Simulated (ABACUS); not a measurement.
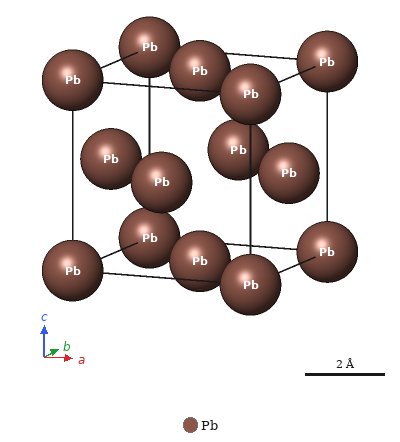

Fig. 1: The structure (spheres-only view of the cell 4 times as large as that of the calculation, set on its symmetry axes, seen slightly off an axis).

## Run report: Pb, band-structure run

- system: Pb (Fm-3m, 1 atom in the cell)
- method: Kohn-Sham DFT of a periodic cell, PBE, unnamed-code NC PBE, no spin polarisation (ABACUS 3.10.1)

The structure derives from an entry of the Crystallography Open Database. It belongs to a series of runs on one base structure; here: bands on the converged density.

## The input
```
INPUT_PARAMETERS
suffix              Pb
calculation         nscf
basis_type          lcao
pseudo_dir          ./
orbital_dir         ./
symmetry            -1
dft_functional      pbe
ecutwfc             100.0
pseudo_rcut         10
nspin               1
nbands              17
ks_solver           genelpa
smearing_method     fd
smearing_sigma      0.00367493
scf_thr             1e-07
scf_nmax            100
mixing_type         broyden
mixing_beta         0.7
init_chg            file
out_band            1
```

## File STRU
```
ATOMIC_SPECIES
Pb 207.2000 Pb.upf

NUMERICAL_ORBITAL
Pb_confined-atom_8au_2s2p2d.orb

LATTICE_CONSTANT
1.8897261246

LATTICE_VECTORS
0.0000000000 2.4750200000 2.4750200000
2.4750200000 0.0000000000 2.4750200000
2.4750200000 2.4750200000 0.0000000000

ATOMIC_POSITIONS
Direct

Pb
0.0
1
0.0000000000 0.0000000000 0.0000000000 1 1 1
```

## File KPT
```
K_POINTS
12
Line
0.00000000 0.00000000 0.00000000 10 // G
0.50000000 0.00000000 0.50000000 10 // X
0.50000000 0.25000000 0.75000000 10 // W
0.37500000 0.37500000 0.75000000 10 // K
0.00000000 0.00000000 0.00000000 10 // G
0.50000000 0.50000000 0.50000000 10 // L
0.62500000 0.25000000 0.62500000 10 // U
0.50000000 0.25000000 0.75000000 10 // W
0.50000000 0.50000000 0.50000000 10 // L
0.37500000 0.37500000 0.75000000 1 // K
0.62500000 0.25000000 0.62500000 10 // U
0.50000000 0.00000000 0.50000000 1 // X
```

Machine: 4 threads of Intel Xeon @ 2.90GHz (Ice Lake), 16 GiB of memory available, shared host.

Run as:
```bash
OMP_NUM_THREADS=1 mpirun -np 4 abacus > log
```

## Output
```
ABACUS v3.10.1

               Atomic-orbital Based Ab-initio Computation at UStc

 ------------------------------------------------------------------------------------

 READING GENERAL INFORMATION
                           global_out_dir = OUT.Pb/
                           global_in_card = INPUT
                               pseudo_dir = ./
                              orbital_dir = ./
                                    DSIZE = 4
                                    GSIZE = 1

 READING UNITCELL INFORMATION
                                    ntype = 1
                  lattice constant (Bohr) = 1.88973
              lattice constant (Angstrom) = 1

 READING ATOM TYPE 1
                               atom label = Pb
                      L=0, number of zeta = 2
                      L=1, number of zeta = 2
                      L=2, number of zeta = 2
             number of atom for this type = 1

                        TOTAL ATOM NUMBER = 1
DIRECT COORDINATES
    atom                   x                   y                   z     mag                  vx                  vy                  vz
taud_Pb1            0.0000000000        0.0000000000        0.0000000000  0.0000        0.0000000000        0.0000000000        0.0000000000

                          Volume (Bohr^3) = 204.627
                             Volume (A^3) = 30.3225

 Lattice vectors: (Cartesian coordinate: in unit of a_0)
                   +0            +2.47502            +2.47502
             +2.47502                  +0            +2.47502
             +2.47502            +2.47502                  +0
 Reciprocal vectors: (Cartesian coordinate: in unit of 2 pi/a_0)
            -0.202019           +0.202019           +0.202019
            +0.202019           -0.202019           +0.202019
            +0.202019           +0.202019           -0.202019
 The esolver type has been set to : ksdft_lcao

                PAO radial cut off (Bohr) = 10

 Read in pseudopotential file is Pb.upf
                     pseudopotential type = NC
          exchange-correlation functional = PBE
                 nonlocal core correction = 1
                        valence electrons = 14
                                     lmax = 3
                           number of zeta = 3
                     number of projectors = 9
                           L of projector = 0
                           L of projector = 0
                           L of projector = 0
                           L of projector = 1
                           L of projector = 1
                           L of projector = 1
                           L of projector = 2
                           L of projector = 2
                           L of projector = 3
     initial pseudo atomic orbital number = 9

 SETUP THE ELECTRONS NUMBER
            electron number of element Pb = 14
      total electron number of element Pb = 14
            AUTOSET number of electrons:  = 14
                           occupied bands = 7
                                   NLOCAL = 18
                                   NBANDS = 17
                                   NBANDS = 17
                                   NLOCAL = 18

%%%%%%%%%%%%%%%%%%%%%%%%%%%%%%%%%%%%%%%%%%%%%%%%%%%%%%%%%%%%%%%%%%%%%%%%%%%%%%%%%%%%%%%%%%%%%%%%%%%%%%%%%%
 Warning: the number of valence electrons in pseudopotential > 4 for Pb: [Xe] 4f14 5d10 6s2 6p2
 Pseudopotentials with additional electrons can yield (more) accurate outcomes, but may be less efficient.
 If you're confident that your chosen pseudopotential is appropriate, you can safely ignore this warning.
%%%%%%%%%%%%%%%%%%%%%%%%%%%%%%%%%%%%%%%%%%%%%%%%%%%%%%%%%%%%%%%%%%%%%%%%%%%%%%%%%%%%%%%%%%%%%%%%%%%%%%%%%%

 SETUP THE PLANE WAVE BASIS
 energy cutoff for charge/potential (unit:Ry) = 400
            fft grid for charge/potential = [ 45, 45, 45 ]
                        fft grid division = [ 3, 3, 3 ]
        big fft grid for charge/potential = [ 15, 15, 15 ]
                                     nbxx = 900
                                     nrxx = 24300

 SETUP PLANE WAVES FOR CHARGE/POTENTIAL
                    number of plane waves = 27581
                         number of sticks = 1201

 PARALLEL PW FOR CHARGE/POTENTIAL
     PROC   COLUMNS(POT)             PW
        1            300           6895
        2            300           6895
        3            300           6895
        4            301           6896
 --------------- sum -------------------
        4           1201          27581
                            number of |g| = 295
                                  max |g| = 36.0774
                                  min |g| = 0.122435

----------- Double Check Mixing Parameters Begin ------------
mixing_type: broyden
mixing_beta: 0.7
mixing_gg0: 1
mixing_gg0_min: 0.1
mixing_ndim: 8
----------- Double Check Mixing Parameters End ------------

 SETUP K-POINTS
                                    nspin = 1
                                   nkstot = 102
K-POINTS DIRECT COORDINATES
 KPOINTS    DIRECT_X    DIRECT_Y    DIRECT_Z  WEIGHT
       1  0.00000000  0.00000000  0.00000000  1.0000
       2  0.05000000  0.00000000  0.05000000  1.0000
       3  0.10000000  0.00000000  0.10000000  1.0000
       4  0.15000000  0.00000000  0.15000000  1.0000
       5  0.20000000  0.00000000  0.20000000  1.0000
       6  0.25000000  0.00000000  0.25000000  1.0000
       7  0.30000000  0.00000000  0.30000000  1.0000
       8  0.35000000  0.00000000  0.35000000  1.0000
       9  0.40000000  0.00000000  0.40000000  1.0000
      10  0.45000000  0.00000000  0.45000000  1.0000
      11  0.50000000  0.00000000  0.50000000  1.0000
      12  0.50000000  0.02500000  0.52500000  1.0000
      13  0.50000000  0.05000000  0.55000000  1.0000
      14  0.50000000  0.07500000  0.57500000  1.0000
      15  0.50000000  0.10000000  0.60000000  1.0000
      16  0.50000000  0.12500000  0.62500000  1.0000
      17  0.50000000  0.15000000  0.65000000  1.0000
      18  0.50000000  0.17500000  0.67500000  1.0000
      19  0.50000000  0.20000000  0.70000000  1.0000
      20  0.50000000  0.22500000  0.72500000  1.0000
      21  0.50000000  0.25000000  0.75000000  1.0000
      22  0.48750000  0.26250000  0.75000000  1.0000
      23  0.47500000  0.27500000  0.75000000  1.0000
      24  0.46250000  0.28750000  0.75000000  1.0000
      25  0.45000000  0.30000000  0.75000000  1.0000
      26  0.43750000  0.31250000  0.75000000  1.0000
      27  0.42500000  0.32500000  0.75000000  1.0000
      28  0.41250000  0.33750000  0.75000000  1.0000
      29  0.40000000  0.35000000  0.75000000  1.0000
      30  0.38750000  0.36250000  0.75000000  1.0000
[... 72 further k points ...]

           k-point number in this process = 102
       minimum distributed K point number = 102

[... K-POINTS CARTESIAN COORDINATES: 102 rows ...]

[... K-POINTS DIRECT COORDINATES: 102 rows ...]

 SETUP PLANE WAVES FOR WAVE FUNCTIONS
     energy cutoff for wavefunc (unit:Ry) = 100
              fft grid for wave functions = [ 45, 45, 45 ]
                    number of plane waves = 4285
                         number of sticks = 349

 PARALLEL PW FOR WAVE FUNCTIONS
     PROC   COLUMNS(POT)             PW
        1             88           1073
        2             87           1070
        3             87           1072
        4             87           1070
 --------------- sum -------------------
        4            349           4285

 SET NONLOCAL PSEUDOPOTENTIAL PROJECTORS
 max number of nonlocal projetors among all species is 9

 -------------------------------------------
 NONSELF-CONSISTENT
 -------------------------------------------

 SETUP SEARCHING RADIUS FOR PROGRAM TO SEARCH ADJACENT ATOMS
                  longest orb rcut (Bohr) = 8
   longest nonlocal projector rcut (Bohr) = 2.58
                     search radius (Bohr) = 21.2
              searching radius is (Bohr)) = 21.2
         searching radius unit is (Bohr)) = 1.89
                         PeriodicBoundary = 1
                        Radius(unit:lat0) = 11.2
                                   glayer = [ 5, 5, 5 ]
                             glayer_minus = [ 4, 4, 4 ]

Find the coordinate range of the input atom(unit:lat0).
                                  min_tau = [ -19.8, -19.8, -19.8 ]
                                  max_tau = [ 19.8, 19.8, 19.8 ]
                                BoxNumber = [ 9, 9, 9 ]

 SETUP EXTENDED REAL SPACE GRID FOR GRID INTEGRATION
                          real space grid = [ 45, 45, 45 ]
                 big cell numbers in grid = [ 15, 15, 15 ]
             meshcell numbers in big cell = [ 3, 3, 3 ]
                        extended fft grid = [ 23, 23, 23 ]
                dimension of extened grid = [ 62, 62, 62 ]
                            UnitCellTotal = 125
              Atom number in sub-FFT-grid = 1
    Local orbitals number in sub-FFT-grid = 18
                                ParaV.nnr = 6885
                                 init_chg = file
 try to read charge from file
 Read in the charge density: OUT.Pb//Pb-CHARGE-DENSITY.restart

 LCAO ALGORITHM --------------- ION=   1  ELEC=   1--------------------------------
[... levels at 102 k points of this process ...]

 Density error is 0.00000000000
----------------------------------------------------------
     Energy           Rydberg                 eV
----------------------------------------------------------
 E_KohnSham     -165.6317142019      -2253.5350826540
 E_KS(sigma->0) -165.6313037789      -2253.5294985617
 E_Harris       -165.6317142019      -2253.5350826540
 E_band         -1.5567966916        -21.1813056328
 E_one_elec     -29.7737659953       -405.0928684544
 E_Hartree      25.9759719178        353.4212291701
 E_xc           -65.7659792433       -894.7920522583
 E_Ewald        -96.0671200351       -1307.0602229268
 E_entropy(-TS) -0.0008208461        -0.0111681846
 E_descf        0.0000000000         0.0000000000
 E_exx          0.0000000000         0.0000000000
 E_Fermi        0.8251065738         11.2261508606
----------------------------------------------------------

 charge density convergence is achieved
 final etot is -2253.5350827 eV
 EFERMI = 11.226150861 eV

 STATE ENERGY(eV) AND OCCUPATIONS    NSPIN == 1
 1/102 kpoint (Cartesian) = 0.0000 0.0000 0.0000 (882 pws)
       1       -4.94894      0.0196078
       2       -4.94894      0.0196078
       3       -4.94894      0.0196078
       4       -4.80667      0.0196078
       5       -4.80667      0.0196078
       6       0.448003      0.0196078
       7        19.4750    4.40708e-74
       8        19.4750    4.40708e-74
       9        19.4750    4.40708e-74
      10        24.1695        0.00000
      11        24.1695        0.00000
      12        24.1695        0.00000
      13        30.4021        0.00000
      14        30.4021        0.00000
      15        151.022        0.00000
      16        2414.73        0.00000
      17        2414.73        0.00000

 2/102 kpoint (Cartesian) = 0.0000 0.020202 0.0000 (885 pws)
       1       -4.95326      0.0196078
       2       -4.94141      0.0196078
       3       -4.94141      0.0196078
       4       -4.81113      0.0196078
       5       -4.80349      0.0196078
       6       0.503476      0.0196078
       7        19.1251    4.82278e-71
       8        19.1251    4.82278e-71
       9        19.1702    1.95425e-71
      10        23.8570        0.00000
      11        24.6216        0.00000
      12        24.6216        0.00000
      13        29.6175        0.00000
      14        30.4732        0.00000
      15        155.962        0.00000
      16        2408.19        0.00000
      17        2408.19        0.00000

 3/102 kpoint (Cartesian) = 0.0000 0.040404 0.0000 (876 pws)
       1       -4.96580      0.0196078
       2       -4.91943      0.0196078
       3       -4.91943      0.0196078
       4       -4.82452      0.0196078
       5       -4.79424      0.0196078
       6       0.670453      0.0196078
       7        18.3381    3.30299e-64
       8        18.3381    3.30299e-64
       9        18.3441    2.92946e-64
      10        23.0486        0.00000
      11        25.7111        0.00000
      12        25.7111        0.00000
      13        27.6575        0.00000
      14        30.6915        0.00000
      15        171.288        0.00000
      16        2387.66        0.00000
      17        2387.66        0.00000

 4/102 kpoint (Cartesian) = 0.0000 0.060606 0.0000 (875 pws)
       1       -4.98531      0.0196078
       2       -4.88479      0.0196078
       3       -4.88479      0.0196078
       4       -4.84660      0.0196078
       5       -4.77982      0.0196078
       6       0.950092      0.0196078
       7        17.1802    3.76852e-54
       8        17.4392    2.11986e-56
       9        17.4392    2.11986e-56
      10        22.0200        0.00000
      11        25.2704        0.00000
      12        27.1010        0.00000
      13        27.1010        0.00000
      14        31.0719        0.00000
      15        198.474        0.00000
      16        2348.17        0.00000
      17        2348.17        0.00000

 5/102 kpoint (Cartesian) = 0.0000 0.080807 0.0000 (882 pws)
       1       -5.00983      0.0196078
       2       -4.87643      0.0196078
       3       -4.84042      0.0196078
       4       -4.84042      0.0196078
       5       -4.76162      0.0196078
       6        1.34339      0.0196078
       7        15.8361    1.78148e-42
       8        16.5753    6.77139e-49
       9        16.5753    6.77139e-49
      10        21.0095    2.06659e-87
      11        22.9927        0.00000
      12        28.6253        0.00000
      13        28.6253        0.00000
      14        31.6364        0.00000
      15        239.971        0.00000
      16        2271.87        0.00000
      17        2271.87        0.00000

 6/102 kpoint (Cartesian) = 0.0000 0.10101 0.0000 (886 pws)
       1       -5.03695      0.0196078
       2       -4.91186      0.0196078
       3       -4.79026      0.0196078
       4       -4.79026      0.0196078
       5       -4.74139      0.0196078
       6        1.85045      0.0196078
       7        14.4068    4.63152e-30
       8        15.8075    3.16009e-42
       9        15.8075    3.16009e-42
      10        20.1436    6.86397e-80
      11        21.0680    6.40933e-88
      12        30.2000        0.00000
      13        30.2000        0.00000
      14        32.4076        0.00000
      15        299.300        0.00000
      16        2106.16        0.00000
      17        2106.16        0.00000

[... levels at 96 further k points ...]

 --------------------------------------------
 !FINAL_ETOT_IS -2253.535082654003 eV
 --------------------------------------------

 Output bands in file: OUT.Pb/BANDS_1.dat
```

## Standard output
```
ABACUS v3.10.1

               Atomic-orbital Based Ab-initio Computation at UStc

%%%%%%%%%%%%%%%%%%%%%%%%%%%%%%%%%%%%%%%%%%%%%%%%%%%%%%%%%%%%%%%%%%%%%%%%%%%%%%%%%%%%%%%%%%%%%%%%%%%%%%%%%
 Warning: the number of valence electrons in pseudopotential > 4 for Pb: [Xe] 4f14 5d10 6s2 6p2
 Pseudopotentials with additional electrons can yield (more) accurate outcomes, but may be less efficient.
 If you're confident that your chosen pseudopotential is appropriate, you can safely ignore this warning.
%%%%%%%%%%%%%%%%%%%%%%%%%%%%%%%%%%%%%%%%%%%%%%%%%%%%%%%%%%%%%%%%%%%%%%%%%%%%%%%%%%%%%%%%%%%%%%%%%%%%%%%%%

 UNIFORM GRID DIM        : 45 * 45 * 45
 UNIFORM GRID DIM(BIG)   : 15 * 15 * 15
 ---------------------------------------------------------
 ---------------------------------------------------------
 SPIN    KPOINTS         PROCESSORS  THREADS     NBASE
 1       102             4           4           18
 ---------------------------------------------------------
 Use Systematically Improvable Atomic bases
 ---------------------------------------------------------
 ELEMENT ORBITALS        NBASE       NATOM       XC
 Pb      2s2p2d-8au      18          1
 ---------------------------------------------------------
 Initial plane wave basis and FFT box
 ---------------------------------------------------------
 -------------------------------------------
 NONSELF-CONSISTENT :
 -------------------------------------------
 START CHARGE      : file
 ITER       ETOT/eV          EDIFF/eV         DRHO     TIME/s
 GE1     -2.25353508e+03   0.00000000e+00   0.0000e+00   0.31
```

## Results in brief

| quantity | value |
| --- | --- |
| outcome | converged |
| space group (tolerance 0.01 Å) | Fm-3m (225) |
| electrons treated | 14 |
| Fermi energy of the self-consistent step | 11.994 eV |
| wall time | 0.76 s (CPU time 2.7 s) |
| peak memory | 0.36 GiB |

## Notes

Points of doubt noted for this run: home made orbitals. Spin–orbit coupling is left out, which matters for Pb.
